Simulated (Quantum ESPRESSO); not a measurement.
# InP (F-43m): phonons by level of theory

Wanted: the same phonon run on InP (F-43m) at several levels.

Main program and level: Quantum ESPRESSO 7.5; DFT LDA, scalar-relativistic, plane waves, PseudoDojo norm-conserving pseudopotentials.

Experimental background.

“Effect of the Indentation Load on the Raman Spectra of the InP Crystal” (2022, pmc:9331096) reports for InP, zinc blende (B3), by confocal micro-Raman, 532 nm (undoped (001) wafer, vertical gradient freeze, not indented): Raman mode (TO) 306.9 ± 0.3 cm⁻¹ [TO mode is forbidden in backscattering from a (001) surface, so the line is weak].

The database entry behind the starting cell differs from later determinations by our own check (0.1 to 0.3 % short, probably kX units), so it need not match the best structure at ambient conditions.

### 1. The starting structure

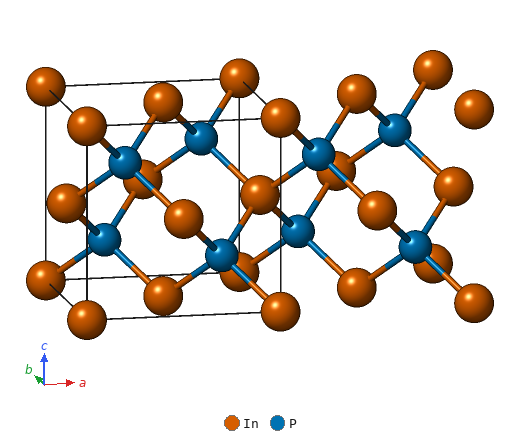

The starting structure, seen slightly off an axis (indium orange, phosphorus blue). 2×1×1 cells are drawn. This picture shows the conventional cell, with its axes. Bonds to atoms that aren't drawn are left out. Some periodic images of atoms are drawn too.

As a file:

```cif
data_structure
_symmetry_space_group_name_H-M 'F-43m'
_symmetry_Int_Tables_number 216
_cell_length_a 5.8610
_cell_length_b 5.8610
_cell_length_c 5.8610
_cell_angle_alpha 90.000
_cell_angle_beta 90.000
_cell_angle_gamma 90.000
_cell_volume 201.33
loop_
_atom_site_label
_atom_site_type_symbol
_atom_site_symmetry_multiplicity
_atom_site_Wyckoff_symbol
_atom_site_fract_x
_atom_site_fract_y
_atom_site_fract_z
_atom_site_occupancy
In1 In 4 a 0.00000 0.00000 0.00000 1
P1 P 4 d 0.25000 0.25000 0.75000 1
```

### 2. A first look

Before anything dear is run, a loose run with smearing shows whether this is a metal and how far the cell is from rest.

The input, probe.in:

```
&CONTROL
  calculation = 'scf'
  prefix      = 'x'
  outdir      = './tmp'
  pseudo_dir  = './pseudo'
  tprnfor     = .true.
  tstress     = .true.
  verbosity   = 'high'
/
&SYSTEM
  ibrav       = 0
  nat         = 2
  ntyp        = 2
  ecutwfc     = 70.0
  occupations = 'smearing'
  smearing    = 'gaussian'
  degauss     = 0.01
/
&ELECTRONS
  conv_thr         = 1.0d-07
  mixing_beta      = 0.7
  electron_maxstep = 100
/
ATOMIC_SPECIES
 In    114.8180  In.upf
 P      30.9738  P.upf
CELL_PARAMETERS angstrom
    -2.930500000    0.000000000    2.930500000
     0.000000000    2.930500000    2.930500000
    -2.930500000    2.930500000    0.000000000
ATOMIC_POSITIONS crystal
 In     0.000000000   0.000000000   0.000000000
 P      0.250000000   0.250000000   0.250000000
K_POINTS automatic
 6 6 6 0 0 0
```

Started as:

```
> OMP_NUM_THREADS=1 mpirun -n 4 pw.x -nk 4 -in probe.in > probe.out
```

Log:

```text
[banners, grids, parts of the stress and lines that vanish by symmetry left out]
Program PWSCF v.7.5
     Message from routine setup:
     using ibrav=0 with symmetry is DISCOURAGED, use correct ibrav instead
[...]
kinetic-energy cutoff     =      70.0000  Ry
     charge density cutoff     =     280.0000  Ry
     scf convergence threshold =      1.0E-07
[...]
Exchange-correlation= SLA  PW   NOGX NOGC
                           (   1   4   0   0   0   0   0)
[...]
24 Sym. Ops. (no inversion) found
[...]
(     0          1          0      )
                  (     0          0          1      )
[...]
(  0.0000000  1.0000000  0.0000000 )
                  ( -0.0000000 -0.0000000  1.0000000 )
[...]
(     1          0         -1      )
                  (     0          0         -1      )
[...]
(  0.0000000  1.0000000  0.0000000 )
[...]
(    -1          0          1      )
                  (    -1          0          0      )
[...]
( -0.0000000 -0.0000000  1.0000000 )
                  (  0.0000000 -1.0000000 -0.0000000 )
[...]
number of k points=    16  Gaussian smearing, width (Ry)=  0.0100
[...]
End of self-consistent calculation
[...]
the Fermi energy is     7.1494 ev
!    total energy              =    -146.43743372 Ry
[...]
convergence has been achieved in   6 iterations
[...]
atom    1 type  1   force =     0.00000000    0.00000000   -0.00000000
     atom    2 type  2   force =     0.00000000    0.00000000   -0.00000000
[...]
Total force =     0.000000     Total SCF correction =     0.000000
[...]
total   stress  (Ry/bohr**3)                   (kbar)     P=      -13.93
[...]
XML data file, charge density, pseudopotentials, collected wavefunctions

   JOB DONE.
```

It took 3.1 s on 4 MPI ranks of Intel Xeon Platinum 8488C (Sapphire Rapids), shared host.

Read from the output:

```
volume per atom   : 25.17 Å³
pressure          : -1.393 GPa
gap on the k-mesh : 0.4830 eV
```

A gap of 0.48 eV opens on this mesh, so the crystal is taken as an insulator; the start stands at -1.4 GPa.

### 3. Relaxation

The relaxation runs at a cutoff a fifth above that of the response, since stress converges more slowly with the basis than frequencies do. Forces and stress are brought to rest with tight thresholds.

The input, relax.in:

```
&CONTROL
  calculation   = 'vc-relax'
  prefix        = 'x'
  outdir        = './tmp'
  pseudo_dir    = './pseudo'
  tprnfor       = .true.
  tstress       = .true.
  forc_conv_thr = 2.0d-05
  etot_conv_thr = 1.0d-07
  nstep         = 40
/
&SYSTEM
  ibrav       = 0
  nat         = 2
  ntyp        = 2
  ecutwfc     = 84
  occupations = 'fixed'
  nbnd        = 11
/
&ELECTRONS
  conv_thr         = 1.0d-11
  mixing_beta      = 0.7
  electron_maxstep = 100
/
&IONS
/
&CELL
  press_conv_thr = 0.2
/
ATOMIC_SPECIES
 In    114.8180  In.upf
 P      30.9738  P.upf
CELL_PARAMETERS angstrom
    -2.930500000    0.000000000    2.930500000
     0.000000000    2.930500000    2.930500000
    -2.930500000    2.930500000    0.000000000
ATOMIC_POSITIONS crystal
 In     0.000000000   0.000000000   0.000000000
 P      0.250000000   0.250000000   0.250000000
K_POINTS automatic
 10 10 10 0 0 0
```

Started as:

```
> OMP_NUM_THREADS=1 mpirun -n 4 pw.x -nk 4 -in relax.in > relax.out
```

Log:

```text
[banners, grids, parts of the stress and lines that vanish by symmetry left out]
[banner, memory and clock lines left out]
Program PWSCF v.7.5

[...]
kinetic-energy cutoff     =      84.0000  Ry
     charge density cutoff     =     336.0000  Ry
     scf convergence threshold =      1.0E-11
[...]
energy convergence thresh.=      1.0E-07
     force convergence thresh. =      2.0E-05
     press convergence thresh. =      2.0E-01
     Exchange-correlation= SLA  PW   NOGX NOGC
                           (   1   4   0   0   0   0   0)
[...]
24 Sym. Ops. (no inversion) found
[...]
number of k points=    47
[...]
End of self-consistent calculation
[...]
highest occupied, lowest unoccupied level (ev):     6.8815    7.3682
!    total energy              =    -146.43854407 Ry
[...]
convergence has been achieved in  11 iterations
[...]
atom    1 type  1   force =     0.00000000    0.00000000   -0.00000000
     atom    2 type  2   force =    -0.00000000   -0.00000000    0.00000000
     Total force =     0.000000     Total SCF correction =     0.000000
[...]
total   stress  (Ry/bohr**3)                   (kbar)     P=      -13.41
[...]
number of bfgs steps    =   0
[...]
CELL_PARAMETERS (angstrom)
[...]
ATOMIC_POSITIONS (crystal)
In              -0.0000000000       -0.0000000000        0.0000000000
P                0.2500000000        0.2500000000        0.2500000000
[...]
New effective cutoffs (rho, wfc):  337.52   84.38
[...]
End of self-consistent calculation
[...]
highest occupied, lowest unoccupied level (ev):     6.9697    7.4940
!    total energy              =    -146.43871996 Ry
[...]
convergence has been achieved in   7 iterations
[...]
atom    1 type  1   force =    -0.00000000   -0.00000000    0.00000000
     atom    2 type  2   force =    -0.00000000   -0.00000000    0.00000000
     Total force =     0.000000     Total SCF correction =     0.000000
[...]
total   stress  (Ry/bohr**3)                   (kbar)     P=       -8.89
[...]
number of bfgs steps    =   1
[...]
CELL_PARAMETERS (angstrom)
[...]
ATOMIC_POSITIONS (crystal)
In               0.0000000000        0.0000000000       -0.0000000000
P                0.2500000000        0.2500000000        0.2500000000
[...]
New effective cutoffs (rho, wfc):  339.85   84.96
[...]
End of self-consistent calculation
[...]
highest occupied, lowest unoccupied level (ev):     7.1038    7.6845
!    total energy              =    -146.43884637 Ry
[...]
convergence has been achieved in   8 iterations
[...]
atom    1 type  1   force =     0.00000000   -0.00000000   -0.00000000
     atom    2 type  2   force =     0.00000000   -0.00000000    0.00000000
     Total force =     0.000000     Total SCF correction =     0.000000
[...]
total   stress  (Ry/bohr**3)                   (kbar)     P=       -1.80
[...]
number of bfgs steps    =   2
[...]
CELL_PARAMETERS (angstrom)
[...]
ATOMIC_POSITIONS (crystal)
[...]
New effective cutoffs (rho, wfc):  340.44   85.11
[...]
End of self-consistent calculation
[...]
highest occupied, lowest unoccupied level (ev):     7.1379    7.7329
!    total energy              =    -146.43885158 Ry
[...]
convergence has been achieved in   7 iterations
[...]
atom    1 type  1   force =     0.00000000   -0.00000000    0.00000000
     atom    2 type  2   force =     0.00000000    0.00000000   -0.00000000
     Total force =     0.000000     Total SCF correction =     0.000000
[...]
total   stress  (Ry/bohr**3)                   (kbar)     P=        0.04
[...]
number of bfgs steps    =   3
[...]
small trust_radius: resetting bfgs history
[...]
CELL_PARAMETERS (angstrom)
[...]
ATOMIC_POSITIONS (crystal)
[...]
New effective cutoffs (rho, wfc):  340.43   85.11
[...]
End of self-consistent calculation
[...]
highest occupied, lowest unoccupied level (ev):     7.1376    7.7325
!    total energy              =    -146.43885158 Ry
[...]
convergence has been achieved in   3 iterations
[...]
atom    1 type  1   force =     0.00000000   -0.00000000    0.00000000
     atom    2 type  2   force =    -0.00000000   -0.00000000    0.00000000
     Total force =     0.000000     Total SCF correction =     0.000000
[...]
total   stress  (Ry/bohr**3)                   (kbar)     P=        0.03
[...]
bfgs converged in   5 scf cycles and   4 bfgs steps
[...]
End of BFGS Geometry Optimization
     Final enthalpy           =    -146.4388515835 Ry
     File ./tmp/x.bfgs deleted, as requested
[...]
CELL_PARAMETERS (angstrom)
[...]
ATOMIC_POSITIONS (crystal)
In               0.0000000000        0.0000000000       -0.0000000000
P                0.2500000000        0.2500000000        0.2500000000
[...]
Final scf calculation at the relaxed structure.
[...]
kinetic-energy cutoff     =      84.0000  Ry
     charge density cutoff     =     336.0000  Ry
     scf convergence threshold =      1.0E-13
[...]
press convergence thresh. =      2.0E-01
     Exchange-correlation= SLA  PW   NOGX NOGC
                           (   1   4   0   0   0   0   0)
[...]
24 Sym. Ops. (no inversion) found
[...]
number of k points=    47
[...]
c_bands:  1 eigenvalues not converged
     c_bands:  1 eigenvalues not converged
     c_bands:  1 eigenvalues not converged
     c_bands:  1 eigenvalues not converged
[...]
End of self-consistent calculation
[...]
highest occupied, lowest unoccupied level (ev):     7.1376    7.7325
!    total energy              =    -146.43885035 Ry
[...]
convergence has been achieved in  13 iterations
[...]
atom    1 type  1   force =     0.00000000   -0.00000000   -0.00000000
     atom    2 type  2   force =    -0.00000000   -0.00000000    0.00000000
     Total force =     0.000000     Total SCF correction =     0.000000
[...]
total   stress  (Ry/bohr**3)                   (kbar)     P=        0.02
[...]
XML data file, charge density, pseudopotentials, collected wavefunctions
```

Elapsed: 41 s, on 4 MPI ranks.

Step by step:

```csv
step,energy less that of the first step (eV),largest force (eV/Å),pressure (GPa),volume (Å³)
1,0.0000,0.0000,-1.34,50.33
2,-0.0024,0.0000,-0.89,49.99
3,-0.0041,0.0000,-0.18,49.48
4,-0.0042,0.0000,0.00,49.35
5,-0.0042,0.0000,0.00,49.35
6,-0.0042,0.0000,0.00,49.35
```

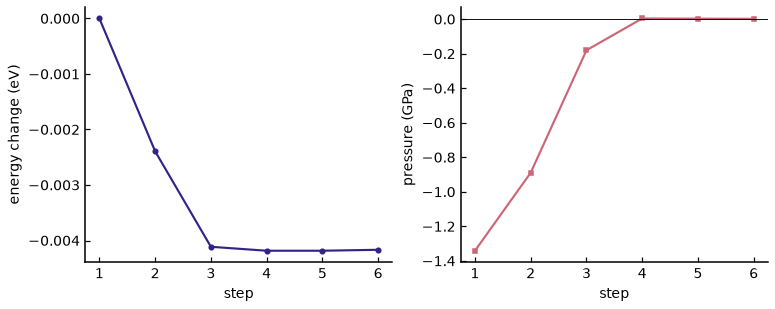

Energy and pressure along the relaxation.

```csv
"conventional cell, symmetrised",before,after,change
a (Å),5.861,5.823,-0.7 %
b (Å),5.861,5.823,-0.7 %
c (Å),5.861,5.823,-0.7 %
volume (Å³/atom),25.17,24.68,-2.0 %
```

The relaxed structure:

```
In P
1.0
    -2.91129    0.00000    2.91129
     0.00000    2.91129    2.91129
    -2.91129    2.91129    0.00000
In P
1 1
Direct
  0.00000 0.00000 0.00000
  0.25000 0.25000 0.25000
```

The last row of the table of steps is pw.x's closing run on a basis chosen anew for the final cell, so its energy can jump.

Read from the output:

| Property | Result |
| --- | --- |
| volume per atom | 24.68 Å³ |
| pressure | 0.002 GPa |
| gap on the k-mesh | 0.5949 eV |

The volume changes by -2.0 % from the cell with which this run began.

### 4. Ground state

Perturbation theory inherits every error of the wavefunctions, so the threshold is set near the limit of the arithmetic. With a gap, occupations are fixed, which also allows the response to an electric field.

The input, scf.in:

```
&CONTROL
  calculation = 'scf'
  prefix      = 'x'
  outdir      = './tmp'
  pseudo_dir  = './pseudo'
  tprnfor     = .true.
  tstress     = .true.
/
&SYSTEM
  ibrav       = 0
  nat         = 2
  ntyp        = 2
  ecutwfc     = 70.0
  occupations = 'fixed'
  nbnd        = 11
/
&ELECTRONS
  conv_thr         = 1.0d-12
  mixing_beta      = 0.7
  electron_maxstep = 100
/
ATOMIC_SPECIES
 In    114.8180  In.upf
 P      30.9738  P.upf
CELL_PARAMETERS angstrom
    -2.911293194    0.000000000    2.911293194
     0.000000000    2.911293194    2.911293194
    -2.911293194    2.911293194    0.000000000
ATOMIC_POSITIONS crystal
 In     0.000000000   0.000000000   0.000000000
 P      0.250000000   0.250000000   0.250000000
K_POINTS automatic
 12 12 12 0 0 0
```

Started as:

```
> OMP_NUM_THREADS=1 mpirun -n 4 pw.x -nk 4 -in scf.in > scf.out
```

Log:

```text
[banners, grids, parts of the stress and lines that vanish by symmetry left out]
[banner, memory and clock lines left out]
Program PWSCF v.7.5

[...]
kinetic-energy cutoff     =      70.0000  Ry
     charge density cutoff     =     280.0000  Ry
     scf convergence threshold =      1.0E-12
[...]
Exchange-correlation= SLA  PW   NOGX NOGC
                           (   1   4   0   0   0   0   0)
[...]
24 Sym. Ops. (no inversion) found
[...]
number of k points=    72
[...]
c_bands:  1 eigenvalues not converged
[...]
End of self-consistent calculation
[...]
highest occupied, lowest unoccupied level (ev):     7.1373    7.7324
!    total energy              =    -146.43884934 Ry
[...]
convergence has been achieved in  11 iterations
[...]
atom    1 type  1   force =     0.00000000   -0.00000000    0.00000000
     atom    2 type  2   force =    -0.00000000    0.00000000   -0.00000000
     Total force =     0.000000     Total SCF correction =     0.000000
[...]
total   stress  (Ry/bohr**3)                   (kbar)     P=        0.03
[...]
XML data file, charge density, pseudopotentials, collected wavefunctions
```

The job ended after 14 s (4 MPI ranks).

Read from the output:

```yaml
pressure: 0.003000 GPa
gap_on_the_k_mesh: 0.5951 eV
```

The cell stands at 0.0030 GPa, close enough for phonons.

[end of part 1 of 4]

[Host names and launcher messages were left out of these logs when they were recorded.]

[Logs are printed without paths, hosts, clocks, repeated set-up lines and the standing remarks that a program may print on its own settings, such as how far it seeks lower states.]

[Hosts, paths, dates, database ids (printed as entryN), source tags and the programs' standing remarks are cut or masked in the printed files.]
